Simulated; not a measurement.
**NH (triplet): from Hartree-Fock to the top rungs, STO-3G**

Aim: climb from Hartree-Fock through coupled cluster and multireference methods for NH (triplet) at one geometry and basis, and see what each rung misses.

Computed with an electronic-structure code, Gaussian basis. Level: STO-3G, core rule «outside noble gas», up to 1 orbitals frozen.

Plan: UHF; CCSD(T) on ROHF; CCSD(T) on UHF; BCCD(T) on ROHF; CISD; CCSDT(Q) on ROHF; CCSDT(Q) on UHF; CISDTQ; CCSDTQ on ROHF; CCSDTQ on UHF; CASSCF and MRCISD+Q, 6 electrons in 5 orbitals; CASSCF and NEVPT4(SD), 6 electrons in 5 orbitals; CASSCF and NEVPT2, 6 electrons in 5 orbitals; Full CI.

12 further runs of the same task are left out: 3 that didn't finish, 9 set aside as unsound or not needed.

## Step 1: The geometry

The geometry is an MP2(full)/6-31G* stationary point (not a proven minimum).

2 atoms, charge 0, spin multiplicity 3.

Atoms are counted from 1 here; the program's logs count them from 0.

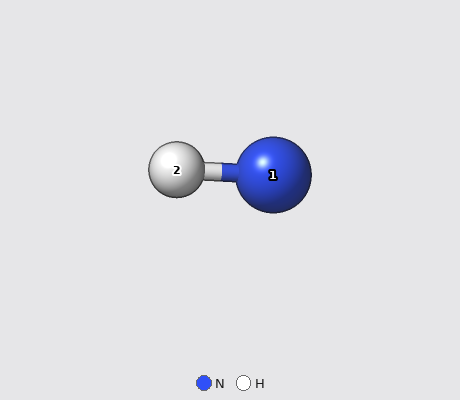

The geometry (nitrogen blue, hydrogen white); atoms are numbered from 1 in the order of the file.

In the tables R marks a restricted open-shell determinant and U an unrestricted one; 'valence' is the active space of 6 electrons in 5 orbitals; energies count from the table's Hartree-Fock row.

## Step 2: UHF

Input file in.yaml:

```yaml
crystal:
  periodic: [false, false, false]
  atoms:
    - {symbol: N, position_ang: [0.000000, 0.000000, 0.000000]}
    - {symbol: H, position_ang: [0.000000, 0.000000, 1.039430]}
basis:
  gaussian: {orbitals: STO-3G}
magnetization: {spin_polarized: true, initial_magnetization: 2}
hamiltonian: {xc: hf}
output: {orbitals: {seedname: orbitals}}
```

The run is started by

```sh
dft run in.yaml --threads 1 --pin off --events-out ev --progress --plain --max-ram 2502MiB
```

Standard output:

```text
Functional definition: HF
  name "HF"
  cite "Fock, Z. Phys. 61, 126 (1930) doi:10.1007/BF01340294"
  parent pbe
  exchange = exact_x
  correlation = 0
71 factors; integrals over basis functions are off by at most 1.4e-5 eV
mean field evaluation 1: about -1476.4350 eV, gradient 3.7e0 eV
mean field evaluation 2: about -1476.4420 eV, gradient 3.7e0 eV
mean field evaluation 4: about -1476.5473 eV, gradient 3.2e-1 eV
mean field evaluation 8: about -1476.5487 eV, gradient 8.2e-6 eV
mean field -1476.54865922 eV, -54.2621623858 hartree, gradient 1.3e-5 eV, S^2 2.011962; 0 other end points of the search recorded, 0 dependent functions left out
reference -1476.54865922 eV, -54.2621623858 hartree; 5, 3 occupied and 1, 3 virtual orbitals, 71 factors
Total energy: -1476.54865922 eV, -54.2621623858 hartree
```

Run time: 0.09 s. Hardware: 1 thread of Intel Xeon Platinum 8488C, shared host.

From the report: ⟨S²⟩ of the determinant 2.012 (pure triplet: 2.00).

## Step 3: CCSD(T) on ROHF

Input file in.yaml:

```yaml
crystal:
  periodic: [false, false, false]
  atoms:
    - {symbol: N, position_ang: [0.000000, 0.000000, 0.000000]}
    - {symbol: H, position_ang: [0.000000, 0.000000, 1.039430]}
basis:
  gaussian: {orbitals: STO-3G}
magnetization: {spin_polarized: false, initial_magnetization: 2}
correlation: {method: ccsd_t, electrons: outside_noble_gas}
```

The command is unchanged.

Standard output:

```text
Functional definition: HF
  name "HF"
  cite "Fock, Z. Phys. 61, 126 (1930) doi:10.1007/BF01340294"
  parent pbe
  exchange = exact_x
  correlation = 0
71 factors; integrals over basis functions are off by at most 1.4e-5 eV
mean field evaluation 1: about -1476.3593 eV, gradient 4.1e0 eV
mean field evaluation 2: about -1476.3670 eV, gradient 4.2e0 eV
mean field evaluation 4: about -1476.4299 eV, gradient 6.0e-2 eV
mean field evaluation 8: about -1476.4299 eV, gradient 3.2e-6 eV
mean field -1476.42987113 eV, -54.2577970040 hartree, gradient 3.2e-6 eV, S^2 2.000000; 0 other end points of the search recorded, 0 dependent functions left out
mean field evaluation 16: about -1476.5473 eV, gradient 3.2e-1 eV
1 core orbitals not correlated: weight in the atoms' cores, before any rotation towards them, 1.000 or more for the frozen orbitals, at most 0.000 for the correlated occupied ones
reference -1476.42987113 eV, -54.2577970040 hartree; 4, 2 occupied and 1, 3 virtual orbitals, 71 factors
second order -0.40583893 eV of doubles, -0.06060157 eV of singles
cycle   1  -0.63535878 eV  change   -1.7e-1 eV  update   3.2e-2
cycle   2  -0.73466522 eV  change   -9.9e-2 eV  update   1.3e-2
cycle   3  -0.73864440 eV  change   -4.0e-3 eV  update   3.6e-3
cycle   4  -0.74089619 eV  change   -2.3e-3 eV  update   1.2e-3
cycle   5  -0.74067774 eV  change    2.2e-4 eV  update   4.9e-4
cycle   6  -0.74103389 eV  change   -3.6e-4 eV  update   1.1e-4
cycle   7  -0.74090471 eV  change    1.3e-4 eV  update   2.3e-5
cycle   8  -0.74097354 eV  change   -6.9e-5 eV  update   7.3e-6
cycle   9  -0.74093759 eV  change    3.6e-5 eV  update   3.5e-6
cycle  10  -0.74094575 eV  change   -8.2e-6 eV  update   1.0e-6
cycle  11  -0.74094575 eV  change    8.7e-9 eV  update   1.2e-8
perturbative correction -0.00004821 eV, -0.0000017716 hartree
Total energy: -1477.17086509 eV, -54.2850280295 hartree
```

Wall time 0.12 s (1 thread of Intel Xeon Platinum 8488C, shared host).

From the report: correlation -0.7410 eV; T1 0.017; largest double amplitude 0.09.

## Step 4: CCSD(T) on UHF

Changes to in.yaml since step 3:

```diff
@@ -7,3 +7,3 @@
   gaussian: {orbitals: STO-3G}
-magnetization: {spin_polarized: false, initial_magnetization: 2}
+magnetization: {spin_polarized: true, initial_magnetization: 2}
 correlation: {method: ccsd_t, electrons: outside_noble_gas}
```

Launched as before.

Standard output (excerpt; [...] marks lines left out):

```text
Functional definition: HF
  name "HF"
  cite "Fock, Z. Phys. 61, 126 (1930) doi:10.1007/BF01340294"
  parent pbe
[...]
71 factors; integrals over basis functions are off by at most 1.4e-5 eV
[...]
mean field -1476.54865922 eV, -54.2621623858 hartree, gradient 9.5e-6 eV, S^2 2.011962; 0 other end points of the search recorded, 0 dependent functions left out
1 core orbitals not correlated: weight in the atoms' cores, before any rotation towards them, 1.000 or more for the frozen orbitals, at most 0.000 for the correlated occupied ones
reference -1476.54865922 eV, -54.2621623858 hartree; 4, 2 occupied and 1, 3 virtual orbitals, 71 factors
second order -0.38351428 eV of doubles, -0.00000000 eV of singles
cycle   1  -0.52289804 eV  change   -1.4e-1 eV  update   2.9e-2
[...]
cycle  11  -0.62247774 eV  change    1.2e-7 eV  update   2.3e-8
perturbative correction -0.00005236 eV, -0.0000019241 hartree
Total energy: -1477.17118931 eV, -54.2850399447 hartree
```

It took 0.12 s on 1 thread of Intel Xeon Platinum 8488C, shared host.

From the report: ⟨S²⟩ of the determinant 2.012 (pure triplet: 2.00); correlation -0.6225 eV; T1 0.005; largest double amplitude 0.09.

## Step 5: BCCD(T) on ROHF

Input file in.yaml:

```yaml
crystal:
  periodic: [false, false, false]
  atoms:
    - {symbol: N, position_ang: [0.000000, 0.000000, 0.000000]}
    - {symbol: H, position_ang: [0.000000, 0.000000, 1.039430]}
basis:
  gaussian: {orbitals: STO-3G}
magnetization: {spin_polarized: false, initial_magnetization: 2}
correlation: {method: bccd_t, electrons: outside_noble_gas}
```

Same command.

Standard output:

```text
Functional definition: HF
  name "HF"
  cite "Fock, Z. Phys. 61, 126 (1930) doi:10.1007/BF01340294"
  parent pbe
  exchange = exact_x
  correlation = 0
71 factors; integrals over basis functions are off by at most 1.4e-5 eV
mean field evaluation 1: about -1476.3593 eV, gradient 4.1e0 eV
mean field evaluation 2: about -1476.3670 eV, gradient 4.2e0 eV
mean field evaluation 4: about -1476.4299 eV, gradient 6.0e-2 eV
mean field evaluation 8: about -1476.4299 eV, gradient 3.2e-6 eV
mean field -1476.42987113 eV, -54.2577970040 hartree, gradient 3.2e-6 eV, S^2 2.000000; 0 other end points of the search recorded, 0 dependent functions left out
mean field evaluation 16: about -1476.5473 eV, gradient 3.2e-1 eV
1 core orbitals not correlated: weight in the atoms' cores, before any rotation towards them, 1.000 or more for the frozen orbitals, at most 0.000 for the correlated occupied ones
reference -1476.42987113 eV, -54.2577970040 hartree; 4, 2 occupied and 1, 3 virtual orbitals, 71 factors
second order -0.40583893 eV of doubles, -0.06060157 eV of singles
cycle   1  -0.64700370 eV  change   -1.8e-1 eV  update   3.3e-2
cycle   2  -0.73568708 eV  change   -8.9e-2 eV  update   1.4e-2
cycle   3  -0.73837428 eV  change   -2.7e-3 eV  update   3.7e-3
cycle   4  -0.74115648 eV  change   -2.8e-3 eV  update   1.1e-3
cycle   5  -0.74047317 eV  change    6.8e-4 eV  update   4.5e-4
cycle   6  -0.74099601 eV  change   -5.2e-4 eV  update   1.5e-4
cycle   7  -0.74091949 eV  change    7.7e-5 eV  update   3.6e-5
cycle   8  -0.74092343 eV  change   -3.9e-6 eV  update   4.8e-6
perturbative correction -0.00005849 eV, -0.0000021496 hartree
Total energy: -1477.17085306 eV, -54.2850275876 hartree
```

Run time: 0.12 s. Hardware: 1 thread of Intel Xeon Platinum 8488C, shared host.

From the report: correlation -0.7410 eV; largest double amplitude 0.09.

## Step 6: CISD

Changes to in.yaml since step 5:

```diff
@@ -8,2 +8,2 @@
 magnetization: {spin_polarized: false, initial_magnetization: 2}
-correlation: {method: bccd_t, electrons: outside_noble_gas}
+correlation: {active_space: {ras: {orbitals: [2, 2, 1], electrons: 6, max_holes: 2, max_particles: 2}, fixed_orbitals: true}}
```

Launched as before.

Standard output:

```text
Functional definition: HF
  name "HF"
  cite "Fock, Z. Phys. 61, 126 (1930) doi:10.1007/BF01340294"
  parent pbe
  exchange = exact_x
  correlation = 0
71 factors; integrals over basis functions are off by at most 1.4e-5 eV
mean field evaluation 1: about -1476.3593 eV, gradient 4.1e0 eV
mean field evaluation 2: about -1476.3670 eV, gradient 4.2e0 eV
mean field evaluation 4: about -1476.4299 eV, gradient 6.0e-2 eV
mean field evaluation 8: about -1476.4299 eV, gradient 3.2e-6 eV
mean field -1476.42987113 eV, -54.2577970040 hartree, gradient 3.2e-6 eV, S^2 2.000000; 0 other end points of the search recorded, 0 dependent functions left out
reference -1476.42987113 eV, -54.2577970040 hartree; 5, 3 occupied and 1, 3 virtual orbitals, 71 factors
state -1477.17085733 eV, -54.2850277443 hartree
Total energy: -1477.17085733 eV, -54.2850277443 hartree
```

It took 0.06 s on 1 thread of Intel Xeon Platinum 8488C, shared host.

From the report: 24 determinants.

## Step 7: CCSDT(Q) on ROHF

Changes to in.yaml since step 6:

```diff
@@ -8,2 +8,2 @@
 magnetization: {spin_polarized: false, initial_magnetization: 2}
-correlation: {active_space: {ras: {orbitals: [2, 2, 1], electrons: 6, max_holes: 2, max_particles: 2}, fixed_orbitals: true}}
+correlation: {method: ccsdt_q, electrons: outside_noble_gas}
```

Launched as before.

Standard output (excerpt; [...] marks lines left out):

```text
Functional definition: HF
  name "HF"
  cite "Fock, Z. Phys. 61, 126 (1930) doi:10.1007/BF01340294"
  parent pbe
[...]
77 factors; integrals over basis functions are off by at most 2.1e-8 eV
[...]
mean field -1476.42987960 eV, -54.2577973152 hartree, gradient 3.2e-6 eV, S^2 2.000000; 0 other end points of the search recorded, 0 dependent functions left out
[...]
1 core orbitals not correlated: weight in the atoms' cores, before any rotation towards them, 1.000 or more for the frozen orbitals, at most 0.000 for the correlated occupied ones
reference -1476.42987960 eV, -54.2577973152 hartree; 4, 2 occupied and 1, 3 virtual orbitals, 77 factors
second order -0.40583925 eV of doubles, -0.06060157 eV of singles
cycle   1  -0.63535927 eV  change   -1.7e-1 eV  update   3.2e-2
[...]
cycle  11  -0.74105428 eV  change    9.6e-8 eV  update   2.2e-8
perturbative correction 0.00000000 eV, 0.0000000000 hartree
Total energy: -1477.17093389 eV, -54.2850305579 hartree
```

Wall time 0.31 s (1 thread of Intel Xeon Platinum 8488C, shared host).

From the report: correlation -0.7411 eV; T1 0.017; largest double amplitude 0.09.

## Step 8: CCSDT(Q) on UHF

Changes to in.yaml since step 7:

```diff
@@ -7,3 +7,3 @@
   gaussian: {orbitals: STO-3G}
-magnetization: {spin_polarized: false, initial_magnetization: 2}
+magnetization: {spin_polarized: true, initial_magnetization: 2}
 correlation: {method: ccsdt_q, electrons: outside_noble_gas}
```

Same command.

Standard output (excerpt; [...] marks lines left out):

```text
Functional definition: HF
  name "HF"
  cite "Fock, Z. Phys. 61, 126 (1930) doi:10.1007/BF01340294"
  parent pbe
[...]
77 factors; integrals over basis functions are off by at most 2.1e-8 eV
[...]
mean field -1476.54866775 eV, -54.2621626993 hartree, gradient 9.5e-6 eV, S^2 2.011962; 0 other end points of the search recorded, 0 dependent functions left out
1 core orbitals not correlated: weight in the atoms' cores, before any rotation towards them, 1.000 or more for the frozen orbitals, at most 0.000 for the correlated occupied ones
reference -1476.54866775 eV, -54.2621626993 hartree; 4, 2 occupied and 1, 3 virtual orbitals, 77 factors
second order -0.38351457 eV of doubles, -0.00000000 eV of singles
cycle   1  -0.52289842 eV  change   -1.4e-1 eV  update   2.9e-2
[...]
cycle  11  -0.62259730 eV  change    1.7e-7 eV  update   3.0e-8
perturbative correction 0.00000000 eV, 0.0000000000 hartree
Total energy: -1477.17126506 eV, -54.2850427282 hartree
```

Wall time 0.27 s (1 thread of Intel Xeon Platinum 8488C, shared host).

From the report: ⟨S²⟩ of the determinant 2.012 (pure triplet: 2.00); correlation -0.6226 eV; T1 0.005; largest double amplitude 0.09.

## Step 9: CISDTQ

Input file in.yaml:

```yaml
crystal:
  periodic: [false, false, false]
  atoms:
    - {symbol: N, position_ang: [0.000000, 0.000000, 0.000000]}
    - {symbol: H, position_ang: [0.000000, 0.000000, 1.039430]}
basis:
  gaussian: {orbitals: STO-3G}
magnetization: {spin_polarized: false, initial_magnetization: 2}
correlation: {active_space: {ras: {orbitals: [2, 2, 1], electrons: 6, max_holes: 4, max_particles: 4}, fixed_orbitals: true}}
```

The command is unchanged.

Standard output:

```text
Functional definition: HF
  name "HF"
  cite "Fock, Z. Phys. 61, 126 (1930) doi:10.1007/BF01340294"
  parent pbe
  exchange = exact_x
  correlation = 0
71 factors; integrals over basis functions are off by at most 1.4e-5 eV
mean field evaluation 1: about -1476.3593 eV, gradient 4.1e0 eV
mean field evaluation 2: about -1476.3670 eV, gradient 4.2e0 eV
mean field evaluation 4: about -1476.4299 eV, gradient 6.0e-2 eV
mean field evaluation 8: about -1476.4299 eV, gradient 3.2e-6 eV
mean field -1476.42987113 eV, -54.2577970040 hartree, gradient 3.2e-6 eV, S^2 2.000000; 0 other end points of the search recorded, 0 dependent functions left out
reference -1476.42987113 eV, -54.2577970040 hartree; 5, 3 occupied and 1, 3 virtual orbitals, 71 factors
state -1477.17085733 eV, -54.2850277443 hartree
Total energy: -1477.17085733 eV, -54.2850277443 hartree
```

Wall time 0.06 s (1 thread of Intel Xeon Platinum 8488C, shared host).

From the report: 24 determinants.

## Step 10: CCSDTQ on ROHF

Changes to in.yaml since step 9:

```diff
@@ -8,2 +8,2 @@
 magnetization: {spin_polarized: false, initial_magnetization: 2}
-correlation: {active_space: {ras: {orbitals: [2, 2, 1], electrons: 6, max_holes: 4, max_particles: 4}, fixed_orbitals: true}}
+correlation: {method: ccsdtq, electrons: outside_noble_gas}
```

The command is unchanged.

Standard output (excerpt; [...] marks lines left out):

```text
Functional definition: HF
  name "HF"
  cite "Fock, Z. Phys. 61, 126 (1930) doi:10.1007/BF01340294"
  parent pbe
[...]
77 factors; integrals over basis functions are off by at most 2.1e-8 eV
[...]
mean field -1476.42987960 eV, -54.2577973152 hartree, gradient 3.2e-6 eV, S^2 2.000000; 0 other end points of the search recorded, 0 dependent functions left out
[...]
1 core orbitals not correlated: weight in the atoms' cores, before any rotation towards them, 1.000 or more for the frozen orbitals, at most 0.000 for the correlated occupied ones
reference -1476.42987960 eV, -54.2577973152 hartree; 4, 2 occupied and 1, 3 virtual orbitals, 77 factors
second order -0.40583925 eV of doubles, -0.06060157 eV of singles
cycle   1  -0.63535925 eV  change   -1.7e-1 eV  update   3.2e-2
[...]
cycle  11  -0.74105432 eV  change    2.5e-8 eV  update   2.2e-8
Total energy: -1477.17093392 eV, -54.2850305593 hartree
```

Run time: 0.88 s. Hardware: 1 thread of Intel Xeon Platinum 8488C, shared host.

From the report: correlation -0.7411 eV; T1 0.017; largest double amplitude 0.09.

## Step 11: CCSDTQ on UHF

Changes to in.yaml since step 10:

```diff
@@ -7,3 +7,3 @@
   gaussian: {orbitals: STO-3G}
-magnetization: {spin_polarized: false, initial_magnetization: 2}
+magnetization: {spin_polarized: true, initial_magnetization: 2}
 correlation: {method: ccsdtq, electrons: outside_noble_gas}
```

The command is unchanged.

Standard output (excerpt; [...] marks lines left out):

```text
Functional definition: HF
  name "HF"
  cite "Fock, Z. Phys. 61, 126 (1930) doi:10.1007/BF01340294"
  parent pbe
[...]
77 factors; integrals over basis functions are off by at most 2.1e-8 eV
[...]
mean field -1476.54866775 eV, -54.2621626993 hartree, gradient 9.5e-6 eV, S^2 2.011962; 0 other end points of the search recorded, 0 dependent functions left out
1 core orbitals not correlated: weight in the atoms' cores, before any rotation towards them, 1.000 or more for the frozen orbitals, at most 0.000 for the correlated occupied ones
reference -1476.54866775 eV, -54.2621626993 hartree; 4, 2 occupied and 1, 3 virtual orbitals, 77 factors
second order -0.38351457 eV of doubles, -0.00000000 eV of singles
cycle   1  -0.52289841 eV  change   -1.4e-1 eV  update   2.9e-2
[...]
cycle  11  -0.62259733 eV  change    1.6e-7 eV  update   2.7e-8
Total energy: -1477.17126509 eV, -54.2850427293 hartree
```

Run time: 0.72 s. Hardware: 1 thread of Intel Xeon Platinum 8488C, shared host.

From the report: ⟨S²⟩ of the determinant 2.012 (pure triplet: 2.00); correlation -0.6226 eV; T1 0.005; largest double amplitude 0.09.

## Step 12: CASSCF and MRCISD+Q, 6 electrons in 5 orbitals

Input file in.yaml:

```yaml
crystal:
  periodic: [false, false, false]
  atoms:
    - {symbol: N, position_ang: [0.000000, 0.000000, 0.000000]}
    - {symbol: H, position_ang: [0.000000, 0.000000, 1.039430]}
basis:
  gaussian: {orbitals: STO-3G}
magnetization: {spin_polarized: false, initial_magnetization: 2}
correlation: {method: fic_mrcisd_q, electrons: outside_noble_gas, active_space: {window: {electrons: 6, orbitals: 5}, shells: [{species: H, l: s, shell: 1}, {species: "N", l: s, shell: 2}, {species: "N", l: p, shell: 2}]}}
```

Launched as before.

Standard output:

```text
Functional definition: HF
  name "HF"
  cite "Fock, Z. Phys. 61, 126 (1930) doi:10.1007/BF01340294"
  parent pbe
  exchange = exact_x
  correlation = 0
77 factors; integrals over basis functions are off by at most 2.1e-8 eV
mean field evaluation 1: about -1476.3593 eV, gradient 4.1e0 eV
mean field evaluation 2: about -1476.3670 eV, gradient 4.2e0 eV
mean field evaluation 4: about -1476.4299 eV, gradient 6.0e-2 eV
mean field evaluation 8: about -1476.4299 eV, gradient 3.2e-6 eV
mean field -1476.42987960 eV, -54.2577973152 hartree, gradient 3.2e-6 eV, S^2 2.000000; 0 other end points of the search recorded, 0 dependent functions left out
reference -1476.42987960 eV, -54.2577973152 hartree; 5, 3 occupied and 1, 3 virtual orbitals, 77 factors
state -1477.17084932 eV, -54.2850274502 hartree
contracted CI cycle   1: correlation 0.00000000 eV, 0.0000000000 hartree, residual 0.00e0 eV
state -1477.17084932 eV, -54.2850274502 hartree; corrected -1477.17084932 eV, -54.2850274502 hartree
Total energy: -1477.17084932 eV, -54.2850274502 hartree
Checks for a lower state left out: starts, orbital_swaps
```

It took 0.39 s on 1 thread of Intel Xeon Platinum 8488C, shared host.

From the report: 24 determinants; active occupations 2.00, 1.97, 1.00, 1.00, 0.03.

## Step 13: CASSCF and NEVPT4(SD), 6 electrons in 5 orbitals

Input file in.yaml:

```yaml
crystal:
  periodic: [false, false, false]
  atoms:
    - {symbol: N, position_ang: [0.000000, 0.000000, 0.000000]}
    - {symbol: H, position_ang: [0.000000, 0.000000, 1.039430]}
basis:
  gaussian: {orbitals: STO-3G}
magnetization: {spin_polarized: false, initial_magnetization: 2}
correlation: {method: fic_nevpt4_sd, electrons: outside_noble_gas, active_space: {window: {electrons: 6, orbitals: 5}, shells: [{species: H, l: s, shell: 1}, {species: "N", l: s, shell: 2}, {species: "N", l: p, shell: 2}]}}
```

Same command.

Standard output:

```text
Functional definition: HF
  name "HF"
  cite "Fock, Z. Phys. 61, 126 (1930) doi:10.1007/BF01340294"
  parent pbe
  exchange = exact_x
  correlation = 0
77 factors; integrals over basis functions are off by at most 2.1e-8 eV
mean field evaluation 1: about -1476.3593 eV, gradient 4.1e0 eV
mean field evaluation 2: about -1476.3670 eV, gradient 4.2e0 eV
mean field evaluation 4: about -1476.4299 eV, gradient 6.0e-2 eV
mean field evaluation 8: about -1476.4299 eV, gradient 3.2e-6 eV
mean field -1476.42987960 eV, -54.2577973152 hartree, gradient 3.2e-6 eV, S^2 2.000000; 0 other end points of the search recorded, 0 dependent functions left out
reference -1476.42987960 eV, -54.2577973152 hartree; 5, 3 occupied and 1, 3 virtual orbitals, 77 factors
state -1477.17084932 eV, -54.2850274502 hartree
state -1477.17084932 eV, -54.2850274502 hartree; corrected -1477.17084932 eV, -54.2850274502 hartree
Total energy: -1477.17084932 eV, -54.2850274502 hartree
Checks for a lower state left out: starts, orbital_swaps
```

Wall time 0.24 s (1 thread of Intel Xeon Platinum 8488C, shared host).

From the report: 24 determinants; active occupations 2.00, 1.97, 1.00, 1.00, 0.03.

(Continued in part 2 of 2.)
